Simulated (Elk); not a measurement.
# NaVSe2: spin-spiral energies

Spirals of any wavevector fit in the chemical cell when spin–orbit coupling is left out. What does E(q) of NaVSe2 say of its order and magnons?

Main program and level: Elk 11.2.3 (patched build); LDA (von Barth-Hedin) with U = 2.82 eV, J = 0.90 eV on V d; all-electron APW+lo, Dirac cores, scalar-relativistic bands.

**1. The structure**

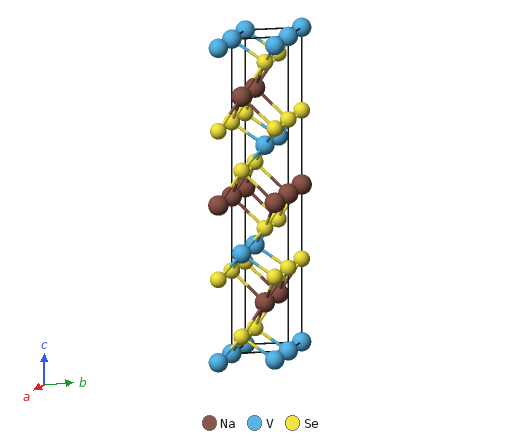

The cell as given, slightly off an axis (sodium brown, vanadium blue, selenium yellow). 2×1×1 cells are drawn. This picture shows the conventional cell, with its axes. Bonds to atoms that aren't drawn are left out. Some periodic images of atoms are drawn too.

The cell comes from a database of computed structures and need not be the stable phase.

The settings of this session are not all sound (see the inputs), so it shows what such settings give, not the properties of the crystal.

**2. Run at q = 0**

The energies of all spirals count from this run, made with the same spinor basis and mesh so that errors cancel. A Hubbard U of customary size acts on the open shell; it was not fitted to this crystal.

The moments start as ferro +, in the xy plane (a flat spiral, cone angle 90°).

Moments are seeded by fields in the spheres (the last three columns under atoms), set against the wanted direction and reduced each loop.

Input file elk.in:

```
tasks
  0

xctype
  5

rgkmax
  7.0

nempty
  5

swidth
  0.003

reducebf
  0.6

epsengy
  1e-06

maxscl
  100

lmaxi
  3

spinsprl
  .true.

spinpol
  .true.

vqlss
  0.000000 0.000000 0.000000

sppath
  './'

avec
  3.55557126258 2.05281002567 12.79447547608
  -3.55557126258 2.05281002567 12.79447547608
  0.00000000000 -4.10562005116 12.79447547608

atoms
  3
  'Na.in'
  1
  0.5000000000 0.5000000000 0.5000000000   0.000000 0.000000 0.000000
  'V.in'
  1
  0.0000000000 0.0000000000 0.0000000000   -0.200000 0.000000 0.000000
  'Se.in'
  2
  0.2638869000 0.2638869000 0.2638869000   0.000000 0.000000 0.000000
  0.7361131000 0.7361131000 0.7361131000   0.000000 0.000000 0.000000

ngridk
  8 8 8

dft+u
  1 1
  2 2 0.103633 0.033074
```

Command:

```
> OMP_NUM_THREADS=4 elk
```

Numbers of over 12 decimals in the logs are rounded to 6 here.

What it wrote:

```text
Warning(init1): few empty states an atom for a second variation :    5.000000000
 they are its basis, with spin, DFT+U, afieldc (12 by default), in Hartree-Fock and RDMFT; 30 and more for pressures
Warning(gndstate): forces or DFT+U at lmaxo under 8 : 6
  [figures from our tests cut]: type lmaxo 8 and lmaxapw 10

--- INFO.OUT ---
┌─────────────────────────┐
│ Elk code version 11.2.3 │
└─────────────────────────┘

All units are atomic (Hartree, Bohr, etc.)

┌─────────────────────────────────────────────────┐
│ Ground-state run starting from atomic densities │
└─────────────────────────────────────────────────┘

Lattice vectors :
   3.555571263       2.052810026       12.79447548
  -3.555571263       2.052810026       12.79447548
   0.000000000      -4.105620051       12.79447548

Reciprocal lattice vectors :
  0.8835690306      0.5101288176      0.1636952688
 -0.8835690306      0.5101288176      0.1636952688
 -0.1488964173E-17  -1.020257635      0.1636952688

Unit cell volume      :    560.3145292
Brillouin zone volume :   0.4426981642

Muffin-tin inner radius fraction :   0.1000000000E-01

Nuclei treated as point charges

Species : 1 (Na)
 parameters loaded from : Na.in
 name : sodium
 nuclear charge    :   -11.00000000
 electronic charge :    11.00000000
 atomic mass :    41907.78703
 muffin-tin radius :    2.200000000
 number of radial points in muffin-tin :    397
 inner part over the whole radius :   0.9883648912E-02
 number on inner part of muffin-tin    :    276
 approximate nuclear radius :   0.5574345702E-04
 number of mesh points to nuclear radius :    120
 atomic positions (lattice), magnetic fields (Cartesian) :
  1 :   0.00000000  0.00000000  0.00000000    0.00000000  0.00000000  0.00000000

Species : 2 (V)
 parameters loaded from : V.in
 name : vanadium
 nuclear charge    :   -23.00000000
 electronic charge :    23.00000000
 atomic mass :    92860.67382
 muffin-tin radius :    2.400000000
 number of radial points in muffin-tin :    497
 inner part over the whole radius :   0.9920165687E-02
 number on inner part of muffin-tin    :    350
 approximate nuclear radius :   0.6897515165E-04
 number of mesh points to nuclear radius :    164
 atomic positions (lattice), magnetic fields (Cartesian) :
  1 :   0.50000000  0.50000000  0.50000000   -0.20000000  0.00000000  0.00000000

Species : 3 (Se)
 parameters loaded from : Se.in
 name : selenium
 nuclear charge    :   -34.00000000
 electronic charge :    34.00000000
 atomic mass :    143935.2749
 muffin-tin radius :    2.400000000
 number of radial points in muffin-tin :    497
 inner part over the whole radius :   0.9976188588E-02
 number on inner part of muffin-tin    :    352
 approximate nuclear radius :   0.7785908700E-04
 number of mesh points to nuclear radius :    172
 atomic positions (lattice), magnetic fields (Cartesian) :
  1 :  -0.23611310 -0.23611310 -0.23611310    0.00000000  0.00000000  0.00000000
  2 :   0.23611310  0.23611310  0.23611310    0.00000000  0.00000000  0.00000000

Total number of atoms per unit cell :    4
Total muffin-tin volume :    218.3197455
 ratio of muffin-tin to unit cell volume :   0.3896378446

Spin treatment :
 spin-polarised
 global magnetic field (Cartesian) :    0.000000000       0.000000000       0.000000000
 non-collinear magnetisation
 spin-spiral state assumed
  q-vector (lattice)   :    0.000000000       0.000000000       0.000000000
  q-vector (Cartesian) :    0.000000000       0.000000000       0.000000000
  q-vector length      :    0.000000000

Number of Bravais lattice symmetries :   12
Number of crystal symmetries         :   12
Crystal has inversion symmetry
Real symmetric eigensolver will be used

k-point grid :      8     8     8
k-point offset :    0.000000000       0.000000000       0.000000000
k-point set is reduced with full crystal symmetry group
Total number of k-points :       65

Muffin-tin radius times maximum |G+k| :    7.000000000
 using average radius
Maximum |G+k| for APW functions       :    2.978723404
Maximum (1/2)|G+k|²                   :    4.436396560
Maximum |G| for potential and density :    12.00000000
Constant for pseudocharge density :    7
 order of it for each species :   14  14  14
 order of it for pair densities of each species (exact exchange by exxq0 0: 14) :    8  10  10
Radial integration step length :    1

G-vector grid sizes :     54    54    54
Number of G-vectors :    16345

Maximum angular momentum used for
 APW functions            :    8
 outer part of muffin-tin :    6
 inner part of muffin-tin :    3

Total nuclear charge    :   -102.0000000
Total core charge       :    48.00000000
Total valence charge    :    54.00000000
Total excess charge     :    0.000000000
Total electronic charge :    102.0000000

Effective Wigner radius, rₛ :    1.094580485

Number of empty states         :     20
Total number of valence states :     96
Total number of core states    :     48

Third-order local-orbitals added for an l without core states : T
Total number of local-orbitals :     69

Exchange-correlation functional :      5     0     0
 von Barth-Hedin, J. Phys. C 5, 1629 (1972)
 gradient requirement :    0
 local density approximation (LDA)

DFT+U calculation
 fully localised limit (FLL)
 see Phys. Rev. B 52, R5467 (1995)
 species : 2 (V), l = 2, U =   0.10363300, J =   0.03307400

Smearing type :    3
 Fermi-Dirac
Smearing width :   0.3000000000E-02
Effective electronic temperature (K) :    947.3250744

Mixing type :    3
 Broyden mixing, J. Phys. A: Math. Gen. 17, L317 (1984)

Kohn-Sham potential initialised from atomic data

┌──────────────────────────────┐
│ Self-consistent loop started │
└──────────────────────────────┘

┌─────────────────┐
│ Loop number : 1 │
└─────────────────┘

Energies :
 Fermi                       :     0.47431118897087E-01
 sum of occupied eigenvalues :     -3459.6297108204
 electron kinetic            :      6084.7344337507
 core electron kinetic       :      5534.6456216887
 Coulomb                     :     -11821.926918145
 Coulomb potential           :     -9232.0845571256
 nuclear-nuclear             :     -722.47914495993
 electron-nuclear            :     -12983.093409510
 Hartree                     :      1883.6456363245
 Madelung                    :     -7205.8846395823
 xc potential                :     -312.20917381678
 xc effective B-field        :    -0.64748348941053E-01
 external B-field            :      0.000000
 exchange                    :     -217.92564503832
 correlation                 :     -10.631247501381
 DFT+U                       :     0.49928613919936E-01
 electron entropic           :    -0.31799347735020E-02
 total energy                :     -5965.7026282549
[...]
nuclear-nuclear             :     -722.47914495993
 electron-nuclear            :     -12982.472936777
 Hartree                     :      1883.0999455354
 Madelung                    :     -7205.5836652907
 xc potential                :     -311.67205520816
 xc effective B-field        :    -0.68801993370230E-01
 external B-field            :      0.000000
 exchange                    :     -217.90279563561
 correlation                 :     -10.629562287057
 DFT+U                       :     0.50758659980468E-01
 electron entropic           :    -0.31619142660631E-02
 total energy                :     -5965.5869728290
 (external B-field energy excluded from total)

Density of states at Fermi energy :    116.5337060
 (states/Hartree/unit cell)

Estimated indirect band gap :   0.2892968247E-03
 from k-point 60 to k-point 14
Estimated direct band gap   :   0.2363674667E-02
 at k-point 38

Charges :
 core                        :    48.00000000
 valence                     :    54.00000000
 interstitial                :    5.204913571
 muffin-tins (core leakage)
  species : 1 (Na)
   atom 1                    :    10.02878597     ( -0.1555072449E-05)
  species : 2 (V)
   atom 1                    :    21.37800692     ( -0.3557351018E-05)
  species : 3 (Se)
   atom 1                    :    32.69414677     (  0.5500648668E-04)
   atom 2                    :    32.69414677     (  0.5500648668E-04)
 total in muffin-tins        :    96.79508643
 total calculated charge     :    101.9988132
 total charge                :    102.0000000
 error                       :   0.1186754824E-02

Moments :
 interstitial                :   0.1891416591      0.3206166422E-06 -0.2299443381E-07
 muffin-tins
  species : 1 (Na)
   atom 1                    :  -0.1781924789E-02 -0.2960845128E-09 -0.2469986162E-08
  species : 2 (V)
   atom 1                    :    1.956994154      0.9737221464E-06 -0.1452119457E-08
  species : 3 (Se)
   atom 1                    :  -0.7196905220E-01  0.1545894272E-06 -0.1701932145E-07
   atom 2                    :  -0.7196905220E-01  0.1545894272E-06 -0.1701932146E-07
 total in muffin-tins        :    1.811274125      0.1282604916E-05 -0.3796074853E-07
 total moment                :    2.000415784      0.1603221558E-05 -0.6095518234E-07

RMS change in Kohn-Sham potential (target) :   0.1515930903     (  0.1000000000E-05)
Absolute change in total energy (target)   :   0.1156554260     (  0.1000000000E-05)

[... loops 3 to 23 left out ...]

┌──────────────────┐
│ Loop number : 24 │
└──────────────────┘

Energies :
 Fermi                       :     0.143911
 sum of occupied eigenvalues :     -3450.0483004435
 electron kinetic            :      6086.4866719568
 core electron kinetic       :      5535.1715948166
 Coulomb                     :     -11823.073030052
 Coulomb potential           :     -9234.4531666556
 nuclear-nuclear             :     -722.47914495993
 electron-nuclear            :     -12982.977646832
 Hartree                     :      1882.3837617397
 Madelung                    :     -7205.8464467246
 xc potential                :     -302.01258600331
 xc effective B-field        :    -0.69219712464772E-01
 external B-field            :      0.000000
 exchange                    :     -217.96457084382
 correlation                 :     -10.629517974080
 DFT+U                       :     0.67360211438811E-01
 electron entropic           :    -0.39899034881707E-03
 total energy                :     -5965.1134856924
 (external B-field energy excluded from total)

Density of states at Fermi energy :    9.510083399
 (states/Hartree/unit cell)

Estimated indirect band gap :   0.1416189899E-01
 from k-point 12 to k-point 20
Estimated direct band gap   :   0.1622808472E-01
 at k-point 1

Charges :
 core                        :    48.00000000
 valence                     :    54.00000000
 interstitial                :    5.322689299
 muffin-tins (core leakage)
  species : 1 (Na)
   atom 1                    :    10.05751127     ( -0.1555072449E-05)
  species : 2 (V)
   atom 1                    :    21.40793632     ( -0.3557353635E-05)
  species : 3 (Se)
   atom 1                    :    32.60593156     (  0.5402097171E-04)
   atom 2                    :    32.60593156     (  0.5402097171E-04)
 total in muffin-tins        :    96.67731070
 total calculated charge     :    101.9988282
 total charge                :    102.0000000
 error                       :   0.1171772565E-02

Moments :
 interstitial                :   0.1972969894      0.1591208038E-03  0.8761933274E-05
 muffin-tins
  species : 1 (Na)
   atom 1                    :  -0.2362083259E-03  0.1016122567E-05 -0.8160172792E-07
  species : 2 (V)
   atom 1                    :    1.825643228      0.9303701197E-03  0.2032312284E-04
  species : 3 (Se)
   atom 1                    :  -0.1023246812E-01  0.4701945618E-04 -0.2718786343E-05
   atom 2                    :  -0.1023246812E-01  0.4701945618E-04 -0.2718786343E-05
 total in muffin-tins        :    1.804942083      0.1025425155E-02  0.1480394843E-04
 total moment                :    2.002239073      0.1184545958E-02  0.2356588170E-04

RMS change in Kohn-Sham potential (target) :   0.1759803179E-06 (  0.1000000000E-05)
Absolute change in total energy (target)   :   0.6371956260E-06 (  0.1000000000E-05)

Convergence targets achieved

┌──────────────────┐
│ Loop number : 25 │
└──────────────────┘

Energies :
 Fermi                       :     0.143911
 sum of occupied eigenvalues :     -3450.0483006422
 electron kinetic            :      6086.4866726840
 core electron kinetic       :      5535.1715944295
 Coulomb                     :     -11823.073031147
 Coulomb potential           :     -9234.4531636080
 nuclear-nuclear             :     -722.47914495993
 electron-nuclear            :     -12982.977652168
 Hartree                     :      1882.3837659812
 Madelung                    :     -7205.8464493427
 xc potential                :     -302.01259008889
 xc effective B-field        :    -0.69219673807694E-01
 external B-field            :      0.000000
 exchange                    :     -217.96457104741
 correlation                 :     -10.629517989200
 DFT+U                       :     0.67360242020749E-01
 electron entropic           :    -0.39898927227962E-03
 total energy                :     -5965.1134862465
 (external B-field energy excluded from total)

Density of states at Fermi energy :    9.510052779
 (states/Hartree/unit cell)

Estimated indirect band gap :   0.1416192744E-01
 from k-point 12 to k-point 20
Estimated direct band gap   :   0.1622807904E-01
 at k-point 1

Charges :
 core                        :    48.00000000
 valence                     :    54.00000000
 interstitial                :    5.322689175
 muffin-tins (core leakage)
  species : 1 (Na)
   atom 1                    :    10.05751125     ( -0.1555072450E-05)
  species : 2 (V)
   atom 1                    :    21.40793701     ( -0.3557354184E-05)
  species : 3 (Se)
   atom 1                    :    32.60593128     (  0.5402097310E-04)
   atom 2                    :    32.60593128     (  0.5402097310E-04)
 total in muffin-tins        :    96.67731082
 total calculated charge     :    101.9988282
 total charge                :    102.0000000
 error                       :   0.1171772770E-02

Moments :
 interstitial                :   0.1972972471      0.1625068024E-03  0.8761760291E-05
 muffin-tins
  species : 1 (Na)
   atom 1                    :  -0.2361820180E-03  0.9948441784E-06 -0.8160989479E-07
  species : 2 (V)
   atom 1                    :    1.825642358      0.9637360666E-03  0.2031733738E-04
  species : 3 (Se)
   atom 1                    :  -0.1023218105E-01  0.4656152252E-04 -0.2719308392E-05
   atom 2                    :  -0.1023218105E-01  0.4656152252E-04 -0.2719308392E-05
 total in muffin-tins        :    1.804941814      0.1057853956E-02  0.1479711070E-04
 total moment                :    2.002239061      0.1220360758E-02  0.2355887099E-04

┌──────────────────────────────┐
│ Self-consistent loop stopped │
└──────────────────────────────┘

Warning : forces or DFT+U at lmaxo under 8 : 6

Wrote STATE.OUT
```

Run time: 4.4 min. Hardware: 4 threads of Arm Neoverse V2, shared host; peak memory 0.32 GiB.

Spin moment in the muffin-tin sphere by atom:

```csv
atom,x (μB),y (μB),z (μB),size
Na1,0.00,0.00,0.00,0.00
V2,1.83,0.00,0.00,1.83
Se3,-0.01,0.00,0.00,0.01
Se4,-0.01,0.00,0.00,0.01
```

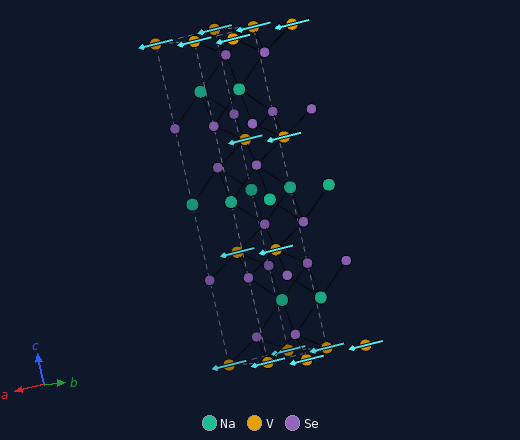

Spin moment in the muffin-tin sphere as arrows, the longest 1.83 μB. Bonds to atoms that aren't drawn are left out. 1×2×1 conventional cells are drawn. Some periodic images of atoms are drawn too.

Read from the output:

- density of states at the Fermi level: 0.3495 states/eV/cell
- moment between the spheres: 0.1973, 0, 0 μB
- magnetization: 2.002, 0.00122, 0 μB
- final state: ferromagnetic

After 25 cycles the largest moment stands at 1.83 μB.

(Continued in part 2 of 2.)

[Logs and program files are shortened in this print: banners, set-up blocks, solver, clock and traceback lines can be left out without a mark of their own.]

[Logs are printed without paths, hosts, clocks, repeated set-up lines and the standing remarks that a program may print on its own settings, such as how far it seeks lower states.]

[Hosts, paths, dates, database ids (printed as entryN), source tags and the programs' standing remarks are cut or masked in the printed files.]

[Where a cell is said to come from a database of computed structures, the database is the Materials Project.]
